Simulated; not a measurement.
**S_i (6-fold void) in SrAl2S4 (Cccm), charge +1**

Aim: the structure, spin and electronic states of S_i (6-fold void) in SrAl2S4 (Cccm) with charge +1. The model is a cell of 56 host atoms with 1 S put in.

Calculated with an electronic-structure code; plane-wave PAW DFT, PBEsol; relaxation and single points of a defect supercell at fixed charge in a uniform background.

**1. The structure**

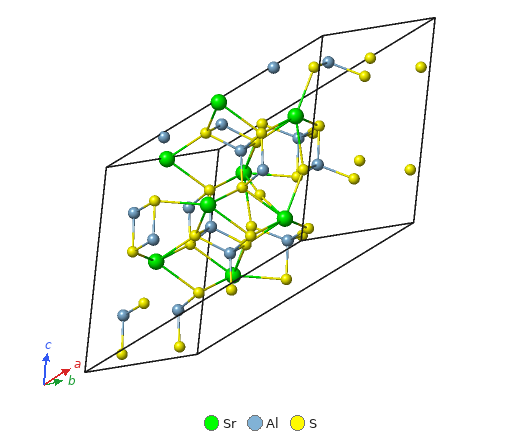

The starting structure, seen slightly off an axis (strontium green, aluminium light blue, sulfur yellow). Bonds to atoms that aren't drawn are left out.

The cell holds 57 atoms: 8 Sr, 16 Al and 33 S. Its edges and angles: a = 14.695 Å, b = 11.978 Å, c = 11.937 Å, α = 75.8°, β = 52.2°, γ = 52.0°. It derives from SrAl2S4 (space group Cccm). Nearest the centre at fractional (0.111, 0.111, 0.889): S57 at 0.00 Å, S30 at 2.94 Å, S27 at 2.94 Å, Sr3 at 2.97 Å, Sr2 at 2.97 Å, S46 at 3.04 Å, S45 at 3.04 Å, S44 at 3.21 Å. The cell carries charge +1.

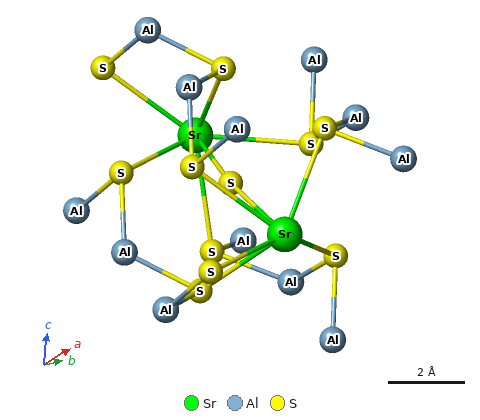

The atoms within 5 Å of the centre.

Known beforehand: the electronic dielectric constant, (5.15, 4.65, 4.64), and the static one, (9.32, 8.46, 7.92), from a response run on this crystal (DFPT, PBEsol) at that run's own cell.

The cell's shortest repeat is 11.8 Å.

The run is spin-polarised, with the moment locked to 1 μB.

**2. Relaxation, PBEsol**

Each atom starts 0.05 Å or so off its site in a random direction: a symmetric start keeps its symmetry, and would miss off-centre moves and Jahn–Teller distortions. Forces are taken at one point at (¼, ¼, ¼). The cell holds 1 electron fewer than the neutral one, with a uniform background that keeps it neutral on the whole. The electron count is odd, so at least one spin is unpaired; this run locks the moment at 1 μB.

qp1_M1.relax/input.yaml reads:

```yaml
crystal:
  lattice:
    - [0.0, 10.36681709, 10.41477452]
    - [5.91708563, 0.0, 10.41477452]
    - [5.91708563, 10.36681709, 0.0]
  atoms:
    - { symbol: Sr, position: [0.375, 0.875, 0.125] }
    - { symbol: Sr, position: [0.375, 0.875, 0.625] }
    - { symbol: Sr, position: [0.875, 0.375, 0.125] }
    - { symbol: Sr, position: [0.875, 0.375, 0.625] }
    - { symbol: Sr, position: [0.125, 0.625, 0.375] }
    - { symbol: Sr, position: [0.125, 0.625, 0.875] }
    - { symbol: Sr, position: [0.625, 0.125, 0.375] }
    - { symbol: Sr, position: [0.625, 0.125, 0.875] }
    - { symbol: Al, position: [0.11860939, 0.88139061, 0.11981368] }
    - { symbol: Al, position: [0.11860939, 0.88139061, 0.61981368] }
    - { symbol: Al, position: [0.61860939, 0.38139061, 0.11981368] }
    - { symbol: Al, position: [0.61860939, 0.38139061, 0.61981368] }
    - { symbol: Al, position: [0.38139061, 0.61860939, 0.38018632] }
    - { symbol: Al, position: [0.38139061, 0.61860939, 0.88018632] }
    - { symbol: Al, position: [0.88139061, 0.11860939, 0.38018632] }
    - { symbol: Al, position: [0.88139061, 0.11860939, 0.88018632] }
    - { symbol: Al, position: [0.36981368, 0.13018632, 0.36860939] }
    - { symbol: Al, position: [0.36981368, 0.13018632, 0.86860939] }
    - { symbol: Al, position: [0.86981368, 0.63018632, 0.36860939] }
    - { symbol: Al, position: [0.86981368, 0.63018632, 0.86860939] }
    - { symbol: Al, position: [0.13018632, 0.36981368, 0.13139061] }
    - { symbol: Al, position: [0.13018632, 0.36981368, 0.63139061] }
    - { symbol: Al, position: [0.63018632, 0.86981368, 0.13139061] }
    - { symbol: Al, position: [0.63018632, 0.86981368, 0.63139061] }
    - { symbol: S, position: [0.32363615, 0.67636385, 0.09106717] }
    - { symbol: S, position: [0.32363615, 0.67636385, 0.59106717] }
    - { symbol: S, position: [0.82363615, 0.17636385, 0.09106717] }
    - { symbol: S, position: [0.82363615, 0.17636385, 0.59106717] }
    - { symbol: S, position: [0.17636385, 0.82363615, 0.40893283] }
    - { symbol: S, position: [0.17636385, 0.82363615, 0.90893283] }
    - { symbol: S, position: [0.67636385, 0.32363615, 0.40893283] }
    - { symbol: S, position: [0.67636385, 0.32363615, 0.90893283] }
    - { symbol: S, position: [0.34106717, 0.15893283, 0.07363615] }
    - { symbol: S, position: [0.34106717, 0.15893283, 0.57363615] }
    - { symbol: S, position: [0.84106717, 0.65893283, 0.07363615] }
    - { symbol: S, position: [0.84106717, 0.65893283, 0.57363615] }
    - { symbol: S, position: [0.15893283, 0.34106717, 0.42636385] }
    - { symbol: S, position: [0.15893283, 0.34106717, 0.92636385] }
    - { symbol: S, position: [0.65893283, 0.84106717, 0.42636385] }
    - { symbol: S, position: [0.65893283, 0.84106717, 0.92636385] }
    - { symbol: S, position: [0.41743096, 0.91743096, 0.33256904] }
    - { symbol: S, position: [0.41743096, 0.91743096, 0.83256904] }
    - { symbol: S, position: [0.91743096, 0.41743096, 0.33256904] }
    - { symbol: S, position: [0.91743096, 0.41743096, 0.83256904] }
    - { symbol: S, position: [0.08256904, 0.08256904, 0.16743096] }
    - { symbol: S, position: [0.08256904, 0.08256904, 0.66743096] }
    - { symbol: S, position: [0.58256904, 0.58256904, 0.16743096] }
    - { symbol: S, position: [0.58256904, 0.58256904, 0.66743096] }
    - { symbol: S, position: [0.08256904, 0.58256904, 0.16743096] }
    - { symbol: S, position: [0.08256904, 0.58256904, 0.66743096] }
    - { symbol: S, position: [0.58256904, 0.08256904, 0.16743096] }
    - { symbol: S, position: [0.58256904, 0.08256904, 0.66743096] }
    - { symbol: S, position: [0.41743096, 0.41743096, 0.33256904] }
    - { symbol: S, position: [0.41743096, 0.41743096, 0.83256904] }
    - { symbol: S, position: [0.91743096, 0.91743096, 0.33256904] }
    - { symbol: S, position: [0.91743096, 0.91743096, 0.83256904] }
    - { symbol: S, position: [0.110877, 0.110877, 0.889123] }
  host:
    repeats: [1, 1, 1]
    atoms:
      - { symbol: Sr, position: [0.375, 0.875, 0.125] }
      - { symbol: Sr, position: [0.375, 0.875, 0.625] }
      # ... 54 more atoms of the perfect host
total_charge: 1
basis:
  ecutwfc: 420
  xc_grid: 2
hamiltonian:
  xc: pbesol
kpoints:
  mp_grid: { grid: [1, 1, 1], shift: [0.25, 0.25, 0.25] }
magnetization:
  spin_polarized: true
  initial_magnetization: 1
  spin_locking: { lock_magnetization: hard }
scf:
  occupations: { method: fixed }
  max_iter: 100
output:
  forces: true
  charged_corrections:
    epsilon: [5.15, 4.65, 4.64]
    static_epsilon: [9.32, 8.46, 7.92]
    defect_position: [0.110877, 0.110877, 0.889123]
relax:
  f_tol: 0.02
  max_steps: 80
  random_displacement: { amplitude: 0.05, seed: 677 }
checkpoint:
  write: "../qp1_M1.relax.run"
  compress: false
  write_wavefunctions: true
  write_every: 100000
```

Started as:

```bash
dft run input.yaml --threads 4 --pin off --max-ram 7536MiB --backend cpu --events-out ev --progress --plain --runs-dir out
```

Numbers of over 12 decimals in the logs are rounded to 6 here.

The program printed:

```text
[... repeated set-up lines and file paths are left out, and long positions are rounded to six places ...]
Engine: dft, aarch64-unknown-linux-gnu
Pseudopotentials: kind: paw
Pseudopotential: Sr, paw, valence charge 10, recommended cutoff 420 eV (normal), Sr.paw
Pseudopotential: Al, paw, valence charge 3, recommended cutoff 420 eV (normal), Al.paw
Pseudopotential: S, paw, valence charge 6, recommended cutoff 420 eV (normal), S.paw
Functional definition: PBEsol
  exchange = pbesol_x
  correlation = pbesol_c
Crystal: 57 atoms, lattice volume = 1277.713 Å³
Basis set: ecut = 420 eV, 24919 PW (Γ), exchange–correlation on 200×162×160 points (8 copies of the dense FFT grid, shifted against one another)
Bands: 220, of which v1, the nominal top of the filled ones, is band 163 counted from 1 (162 counted from 0)
Symmetry: 1 space group operations
k-points: 1
Non-local potential: Sr, projectors of the file, l = 0: 3, l = 1: 2, l = 2: 2
Non-local potential: Al, projectors of the file, l = 0: 2, l = 1: 2, l = 2: 1
Non-local potential: S, projectors of the file, l = 0: 2, l = 1: 2, l = 2: 2
PAW form: soft (Blöchl's): semilocal exchange-correlation on the pseudo side does not see the compensation charge
PAW frozen core: Sr, regenerated for the run's functional, and the local potential with it (the file was generated under x = pbe(κ = 0.804, μ = 0.219515), c = pbe(β = 0.066725))
PAW frozen core: Al, regenerated for the run's functional, and the local potential with it (the file was generated under x = pbe(κ = 0.804, μ = 0.219515), c = pbe(β = 0.066725))
PAW frozen core: S, regenerated for the run's functional, and the local potential with it (the file was generated under x = pbe(κ = 0.804, μ = 0.219515), c = pbe(β = 0.066725))
PAW one-centre angular grid: Sr, 110 points (default); XC on 64 Gauss nodes
PAW one-centre angular grid: Al, 110 points (default); XC on 64 Gauss nodes
PAW one-centre angular grid: S, 110 points (default); XC on 64 Gauss nodes
Initial density: superposition of atomic densities (chi_scale 0.1, normalization cell, long waves kept (reshape's long-wave potential 0.09 eV rms))
Starting moments: Σ|m| = 1 μB on 57 of 57 sites
Initial wavefunctions: pseudopotential atomic-orbital guess
Functional: x = pbesol(κ = 0.804, μ = 0.123457), c = pbesol(β = 0.046)
SCF iter   1: F=—  HF=-65630.759037 eV  |F-HF|=—  |Δ(HF+E_count)|=         —  Δρ=2.14e-2 (↑1.98e-2 ↓2.14e-2)  dr2=4.21e1  dr2_m=1.54e-1  M=1.000 μB ∫|m|=1.015 μB  β_m=0.30  ethr=3.10e-3  ⟨swp⟩=8.0  Hψ=1614  notcnv=0  defer=106
preconditioner: auto → Resta (q_TF=auto, 2.172 Å⁻¹)  ε∞=4.0  [insulator: Δε(μ)=0.149 eV  Ē_g=9.616 eV  n_scr=192 (ndim 8)  ℏωp=16.8 eV  f_vac=0.000  ε∞_Penn≈4.0]
spin=Collinear: Resta preconditioning applied to the charge; magnetization (m = ρ↑ − ρ↓) channel mixes plain (no charge-response kernel on spin).
SCF iter   2: F=—  HF=-65623.020600 eV  |F-HF|=—  |Δ(HF+E_count)|=    7.74e0  Δρ=1.44e-2 (↑1.38e-2 ↓1.44e-2)  dr2=1.82e1  dr2_m=7.28e-2  M=1.000 μB ∫|m|=1.021 μB  β_m=0.58  ethr=3.10e-3  ⟨swp⟩=3.0  Hψ=673  notcnv=0  defer=110
SCF iter   3: F=—  HF=-65616.647011 eV  |F-HF|=—  |Δ(HF+E_count)|=    6.37e0  Δρ=3.95e-3 (↑3.62e-3 ↓3.95e-3)  dr2=1.20e0  dr2_m=4.97e-3  M=1.000 μB ∫|m|=1.127 μB  β_m=0.63  ethr=3.10e-3  ⟨swp⟩=3.5  Hψ=809  notcnv=0  defer=111
SCF iter   4: F=—  HF=-65616.455171 eV  |F-HF|=—  |Δ(HF+E_count)|=   1.92e-1  Δρ=1.73e-3 (↑1.73e-3 ↓1.52e-3)  dr2=1.79e-1  dr2_m=6.43e-4  M=1.000 μB ∫|m|=1.173 μB  β_m=0.76  ethr=3.68e-4  ⟨swp⟩=4.5  Hψ=809  notcnv=0  defer=111
SCF iter   5: F=—  HF=-65616.485566 eV  |F-HF|=—  |Δ(HF+E_count)|=   3.04e-2  Δρ=1.25e-3 (↑1.25e-3 ↓1.10e-3)  dr2=1.32e-1  dr2_m=7.74e-4  M=1.000 μB ∫|m|=1.167 μB  β_m=0.64  ethr=5.52e-5  ⟨swp⟩=3.0  Hψ=576  notcnv=0  defer=111
SCF iter   6: F=—  HF=-65616.479700 eV  |F-HF|=—  |Δ(HF+E_count)|=   5.87e-3  Δρ=5.29e-4 (↑5.29e-4 ↓4.34e-4)  dr2=2.43e-2  dr2_m=1.57e-4  M=1.000 μB ∫|m|=1.195 μB  β_m=0.67  ethr=4.07e-5  ⟨swp⟩=3.0  Hψ=544  notcnv=0  defer=111
SCF iter   7: F=—  HF=-65616.483599 eV  |F-HF|=—  |Δ(HF+E_count)|=   3.90e-3  Δρ=2.41e-4 (↑2.28e-4 ↓2.41e-4)  dr2=7.10e-3  dr2_m=5.64e-5  M=1.000 μB ∫|m|=1.205 μB  β_m=0.72  ethr=7.48e-6  ⟨swp⟩=3.5  Hψ=521  notcnv=0  defer=111
SCF iter   8: F=—  HF=-65616.487196 eV  |F-HF|=—  |Δ(HF+E_count)|=   3.60e-3  Δρ=1.25e-4 (↑1.25e-4 ↓1.18e-4)  dr2=9.27e-4  dr2_m=8.53e-5  M=1.000 μB ∫|m|=1.220 μB  β_m=0.74  ethr=2.19e-6  ⟨swp⟩=2.5  Hψ=615  notcnv=0  defer=111
SCF iter   9: F=—  HF=-65616.488457 eV  |F-HF|=—  |Δ(HF+E_count)|=   1.26e-3  Δρ=1.06e-4 (↑1.01e-4 ↓1.06e-4)  dr2=1.60e-4  dr2_m=1.05e-4  M=1.000 μB ∫|m|=1.239 μB  β_m=0.87  ethr=2.85e-7  ⟨swp⟩=2.5  Hψ=600  notcnv=0  defer=111
SCF iter  10: F=—  HF=-65616.488943 eV  |F-HF|=—  |Δ(HF+E_count)|=   4.85e-4  Δρ=1.38e-4 (↑1.38e-4 ↓9.95e-5)  dr2=1.04e-4  dr2_m=1.54e-4  M=1.000 μB ∫|m|=1.265 μB  β_m=0.94  ethr=4.92e-8  ⟨swp⟩=3.0  Hψ=616  notcnv=0  defer=111
SCF iter  11: F=—  HF=-65616.489325 eV  |F-HF|=—  |Δ(HF+E_count)|=   3.82e-4  Δρ=1.39e-4 (↑1.39e-4 ↓1.29e-4)  dr2=4.25e-5  dr2_m=2.06e-4  M=1.000 μB ∫|m|=1.294 μB  β_m=0.46  ethr=3.20e-8  ⟨swp⟩=3.0  Hψ=712  notcnv=0  defer=111
SCF iter  12: F=-65616.490895 eV  HF=-65616.490535 eV  |F-HF|=3.60e-4  |Δ(HF+E_count)|=   1.21e-3  Δρ=1.79e-4 (↑1.79e-4 ↓1.69e-4)  dr2=7.70e-5  dr2_m=3.43e-4  M=1.000 μB ∫|m|=1.374 μB  β_m=0.52  ethr=1.31e-8  ⟨swp⟩=3.5  Hψ=912  notcnv=0  defer=111
SCF iter  13: F=-65616.493023 eV  HF=-65616.492715 eV  |F-HF|=3.08e-4  |Δ(HF+E_count)|=   2.18e-3  Δρ=1.99e-4 (↑1.90e-4 ↓1.99e-4)  dr2=2.58e-4  dr2_m=3.90e-4  M=1.000 μB ∫|m|=1.502 μB  β_m=0.99  ethr=1.31e-8  ⟨swp⟩=4.0  Hψ=917  notcnv=0  defer=111
SCF iter  14: F=-65616.490025 eV  HF=-65616.489793 eV  |F-HF|=2.32e-4  |Δ(HF+E_count)|=   2.92e-3  Δρ=1.47e-4 (↑1.47e-4 ↓1.42e-4)  dr2=6.38e-5  dr2_m=2.34e-4  M=1.000 μB ∫|m|=1.323 μB  β_m=0.99  ethr=1.31e-8  ⟨swp⟩=4.0  Hψ=1059  notcnv=0  defer=111  recentre
SCF iter  15: F=-65616.494185 eV  HF=-65616.494382 eV  |F-HF|=1.98e-4  |Δ(HF+E_count)|=   4.59e-3  Δρ=1.53e-4 (↑1.53e-4 ↓5.48e-5)  dr2=4.07e-4  dr2_m=1.12e-4  M=1.000 μB ∫|m|=1.610 μB  β_m=0.49  ethr=1.31e-8  ⟨swp⟩=5.0  Hψ=1248  notcnv=0  defer=111
SCF iter  16: F=-65616.493728 eV  HF=-65616.493090 eV  |F-HF|=6.39e-4  |Δ(HF+E_count)|=   1.29e-3  Δρ=2.35e-4 (↑2.35e-4 ↓1.97e-4)  dr2=1.63e-4  dr2_m=5.36e-4  M=1.000 μB ∫|m|=1.810 μB  β_m=0.99  ethr=1.31e-8  ⟨swp⟩=4.5  Hψ=1223  notcnv=0  defer=111  recentre
[...]
relax step   9: F+E_penalty+E_count = -65618.38579920 eV  Δ(F+E_penalty+E_count) = -1.311e-1 eV  max|allowed force component| = 3.156e-1 eV/Å  Δτ_max = 0.2000 Å  (6 SCF iters, dr2 threshold 1.00e-4 eV, accepted)
relax step  10: F+E_penalty+E_count = -65618.41786890 eV  Δ(F+E_penalty+E_count) = -3.207e-2 eV  max|allowed force component| = 1.338e-1 eV/Å  Δτ_max = 0.0766 Å  (6 SCF iters, dr2 threshold 6.22e-6 eV, accepted)
relax step  11: F+E_penalty+E_count = -65618.42727368 eV  Δ(F+E_penalty+E_count) = -9.405e-3 eV  max|allowed force component| = 7.515e-2 eV/Å  Δτ_max = 0.0661 Å  (7 SCF iters, dr2 threshold 1.12e-6 eV, accepted)
relax step  12: F+E_penalty+E_count = -65618.42637048 eV  Δ(F+E_penalty+E_count) = +9.032e-4 eV  max|allowed force component| = 9.717e-2 eV/Å  Δτ_max = 0.0657 Å  (7 SCF iters, dr2 threshold 1.02e-6 eV, rejected (line search))
relax step  13: F+E_penalty+E_count = -65618.43168418 eV  Δ(F+E_penalty+E_count) = -4.411e-3 eV  max|allowed force component| = 2.675e-2 eV/Å  Δτ_max = 0.0322 Å  (7 SCF iters, accepted)
SCF iter   1: F=—  HF=-65618.431947 eV  |F-HF|=—  |Δ(HF+E_count)|=         —  Δρ=3.18e-4 (↑2.50e-4 ↓3.18e-4)  dr2=4.58e-3  dr2_m=2.82e-4  M=1.000 μB ∫|m|=1.092 μB  β_m=0.30  ethr=1.34e-5  ⟨swp⟩=6.0  Hψ=832  notcnv=0  defer=111
SCF iter   2: F=—  HF=-65618.431458 eV  |F-HF|=—  |Δ(HF+E_count)|=   4.89e-4  Δρ=2.12e-4 (↑1.78e-4 ↓2.12e-4)  dr2=1.58e-3  dr2_m=1.47e-4  M=1.000 μB ∫|m|=1.092 μB  β_m=0.53  ethr=1.41e-6  ⟨swp⟩=2.0  Hψ=460  notcnv=0  defer=111
SCF iter   3: F=—  HF=-65618.431271 eV  |F-HF|=—  |Δ(HF+E_count)|=   1.87e-4  Δρ=5.51e-5 (↑4.97e-5 ↓5.51e-5)  dr2=7.17e-5  dr2_m=1.31e-5  M=1.000 μB ∫|m|=1.092 μB  β_m=0.63  ethr=4.86e-7  ⟨swp⟩=2.0  Hψ=643  notcnv=0  defer=110
SCF iter   4: F=—  HF=-65618.432336 eV  |F-HF|=—  |Δ(HF+E_count)|=   1.07e-3  Δρ=1.20e-5 (↑1.20e-5 ↓1.15e-5)  dr2=4.60e-6  dr2_m=5.80e-7  M=1.000 μB ∫|m|=1.092 μB  β_m=0.72  ethr=2.21e-8  ⟨swp⟩=2.5  Hψ=650  notcnv=0  defer=108
SCF iter   5: F=—  HF=-65618.432338 eV  |F-HF|=—  |Δ(HF+E_count)|=   1.78e-6  Δρ=2.67e-6 (↑2.67e-6 ↓2.61e-6)  dr2=3.05e-7  dr2_m=1.90e-8  M=1.000 μB ∫|m|=1.092 μB  β_m=0.82  ethr=1.42e-9  ⟨swp⟩=2.0  Hψ=649  notcnv=0  defer=108
iter 6 did not close the SCF: its close was put off for a magnetic moment that had not settled (scf_convergence_deferred on its scf_iter line)
SCF iter   6: F=-65618.432338 eV  HF=-65618.432338 eV  |F-HF|=8.50e-9  |Δ(HF+E_count)|=   1.95e-7  Δρ=8.34e-7 (↑7.24e-7 ↓8.34e-7)  dr2=4.59e-8  dr2_m=1.16e-9  M=1.000 μB ∫|m|=1.092 μB  β_m=0.85  ethr=3.08e-11  ⟨swp⟩=4.5  Hψ=1397  notcnv=0
SCF iter   7: F=-65618.432338 eV  HF=-65618.432338 eV  |F-HF|=4.95e-10  |Δ(HF+E_count)|=   2.54e-8  Δρ=2.42e-7 (↑2.33e-7 ↓2.42e-7)  dr2=5.87e-9  dr2_m=7.98e-11  M=1.000 μB ∫|m|=1.092 μB  ethr=1.41e-11  ⟨swp⟩=2.0  Hψ=1087  notcnv=0
SCF 14 converged in 7 iterations: F = -65618.432338 eV  dr2 = 5.87e-9
relax step  14: F+E_penalty+E_count = -65618.43233823 eV  Δ(F+E_penalty+E_count) = -6.540e-4 eV  max|allowed force component| = 1.225e-2 eV/Å  Δτ_max = 0.0221 Å  (7 SCF iters, accepted)
NSCF: frozen V_eff on 1 k-points
the band table was solved once a step of the walk had ended and its energy, with any forces and stress, was formed, with the checks that follow a solve (2448 applications of the Hamiltonian). They found nothing against the state; [...]
SCF converged after 7 iterations
Stability checked in part: among states of this total moment the steps that led to this state did not find it unstable. No probe was made; neither looks for a lower state of another moment (fixed_total_moment; see scf.lower_state_search)
Magnetization: 1.0000 μB (163.0000 up, 162.0000 down)
Absolute magnetization: 1.0905 μB (∫|ρ↑−ρ↓|, with the PAW one-centre terms)
Spin contamination: 0.0020 ħ² per cell (⟨S²⟩ above its minimum at these occupations)
Per-site moments (μB) at R_I (Å): [(0.00201194, 1.225712), (-0.00200834, 1.167333), (-3.7996045649628595e-5, 1.246088), [... 54 left out ...]
Free energy (F): -65618.432338 eV
Harris-Foulkes:  -65618.432338 eV  (|F-HF|=4.95e-10)
Internal energy: -65618.432338 eV  (E = F + TS)
E sigma→0 (E₀):  -65618.432338 eV
Fermi energy:    5.197968 (↑ 5.197968, ↓ 4.674233) eV
--- Per-component energies (eV) ---
  E_band       = -942.913460
  E_kinetic    = 5881.433743
  E_local      = -10244.116351  (includes V_loc(G=0)·N_el)
  E_nonlocal   = 2731.057872
  E_hartree    = 2952.753873
  E_xc         = -5189.439430
  E_vxc        = -4659.856964  (∫ρ·V_xc dr)
  E_paw        = -47711.193422  (= ΣΔE_a)
  E_vpaw       = -556.939314  (= ΣTr[D̂ρ^β])
  E_aug_tail   = 0.000001  (compensation charges beyond the density's cutoff)
  E_ewald      = -14042.353955
  E_core_change = 3.425331  (= ΣΔE_core)
  E_smearing   = -0.000000  (= −TS)
  E_closure    = -0.000000  (closes the sum)
  E_deformation_potential = 12.469375  (in the stress; not in F)
  Σ components = -65618.432338   (vs F -65618.432338, Δ=0.00e0)
--- Forces (eV/Å), atoms counted from 1 ---
  atom   1  Sr    -0.00062614    -0.00689190     0.00529481
  atom   2  Sr    -0.00297673     0.00308535    -0.00537586
  atom   3  Sr     0.00009629     0.00067615    -0.00367790
  [... 12 atoms left out ...]
  atom  16  Al     0.00920432    -0.00036879    -0.00924811
  [... 10 atoms left out ...]
  atom  27  S     -0.00238419    -0.00129188     0.00106789
  [... 2 atoms left out ...]
  atom  30  S      0.00586542    -0.00273041    -0.00221096
  [... 11 atoms left out ...]
  atom  42  S     -0.00461323    -0.00390422     0.00391454
  [... 1 atom left out ...]
  atom  44  S     -0.00205285     0.00142272    -0.00092461
  atom  45  S      0.00143770     0.00338482    -0.00034247
  atom  46  S     -0.00253710     0.00309144     0.00347576
  [... 10 atoms left out ...]
  atom  57  S     -0.00150768     0.00566768    -0.00451946
  max |Σ_I F_I| component: 1.84e-5 eV/Å
--- Charged-cell corrections in eV (Makov–Payne, q = +1.000 e, ε = [9.320, 8.460, 7.920]) ---
  F (periodic)     = -65618.432338  (uncorrected; the corrections below are reported, never added to it)
  E_corr1          = +0.223219  (monopole, q²α_M/2ε̄L, of the cell on which ε is isotropic)
  F Makov-Payne    = -65618.209119  (F + E_corr1; no measured alignment; for a localised charge, not one spread in a band: unchecked)
  no potential alignment in this run, which stands beside a crystal: run the host's input off dft write-host-input, and read the two finished runs by dft place-levels (neither reads a slab, a wire or a sheet, whose cell leaves a vacuum)
--- Band table (eV) ---
  k-point 0 ↑: bands = ["-28.9116", "-28.8372", "-28.8055", "-28.8032", [... 212 left out ...] "10.8294", "10.9015", "10.9362", "10.9614"]
  k-point 0 ↓: bands = ["-28.9103", "-28.8358", "-28.8053", "-28.8033", [... 212 left out ...] "10.8396", "10.9098", "10.9434", "10.9699"]
--- Relaxed structure (14 steps of the walk, 13 accepted, 0 SCFs on fresh bases) ---
  F+E_penalty+E_count = -65618.43233823 eV   max|allowed force component| = 1.225e-2 eV/Å
  atoms:
    - { symbol: Sr, position: [0.363765, 0.879324, 0.138576] }
    - { symbol: Sr, position: [0.414181, 0.820844, 0.572341] }
    - { symbol: Sr, position: [0.883501, 0.365925, 0.117381] }
    [... 12 atoms left out ...]
    - { symbol: Al, position: [0.884480, 0.117418, 0.879008] }
    [... 10 atoms left out ...]
    - { symbol: S, position: [0.824331, 0.176554, 0.090743] }
    [... 2 atoms left out ...]
    - { symbol: S, position: [0.174492, 0.820140, 0.911594] }
    [... 11 atoms left out ...]
    - { symbol: S, position: [0.406146, 0.938310, 0.840259] }
    [... 1 atom left out ...]
    - { symbol: S, position: [0.916842, 0.415707, 0.831194] }
    - { symbol: S, position: [0.081322, 0.079966, 0.172273] }
    - { symbol: S, position: [0.090346, 0.072227, 0.665901] }
    [... 10 atoms left out ...]
    - { symbol: S, position: [0.249419, 0.033870, 0.811540] }
```

It took 6.4 min on 4 threads of Arm Neoverse V1, shared host; peak memory 3.1 GiB.

[end of part 1 of 2]

[Logs are printed without paths, hosts, clocks, repeated set-up lines and the standing remarks that a program may print on its own settings, such as how far it seeks lower states.]

[Hosts, paths, dates, database ids (printed as entryN), source tags and the programs' standing remarks are cut or masked in the printed files.]

[A defect's name tells the site on which it was built; relaxed atoms can leave that site.]

[For some hosts the program warned that the k-mesh of the response run may be too coarse for force constants and the static dielectric constant; such warnings are not shown here.]
